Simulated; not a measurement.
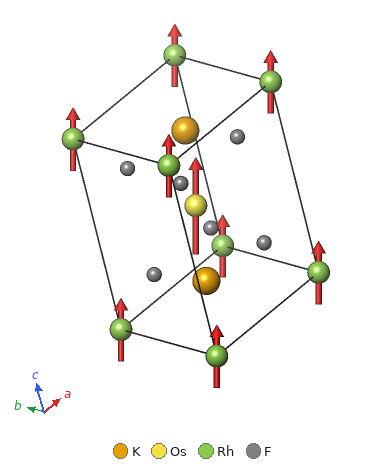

The image is a spheres-only drawing of a crystal, viewed slightly off an axis. The parallelepiped is the simulation cell. Arrows are the site magnetic moments above 0.25 μB (those induced on non-metal atoms are left out); longer means larger, and red and blue are up and down (without spin-orbit coupling the axis itself is arbitrary).

This is the state reached for K2OsRhF6. Results below were computed with DFT PBEsol, scalar-relativistic, plane waves, PAW; the settings were plane waves up to 420 eV, an 8×8×8 grid in reciprocal space, Gaussian smearing of 0.1 eV, collinear spins.

Q: Which kind of magnetic order is this?

A: Ferromagnetic (within this cell). Site moments: 1 Os +2.6 μB and 1 Rh +0.4 μB. The net spin moment of the whole cell is 4.4 μB, including what lies between the atoms and on sites without an arrow.

It goes back to a structure listed in the Materials Project, with elements exchanged, so it need not be a known form of the compound. The cell was then strained or its atoms displaced on purpose. A calculation with the program used it as input.

At this level of theory the cell isn't at rest (forces up to 1.5 eV/Å), so its distances can differ from those at equilibrium, the more so the softer the solid, and its magnetic state may change on relaxation.

The PBEsol single point behind this (10 atoms in its input) took 1.8 min (wall time) on 2 threads (processor not recorded). Command: `dft run input.yaml --threads 2 --pin off --max-ram 2662MiB --backend cpu --events-out ev --progress --plain --runs-dir out`. The program was a development build.
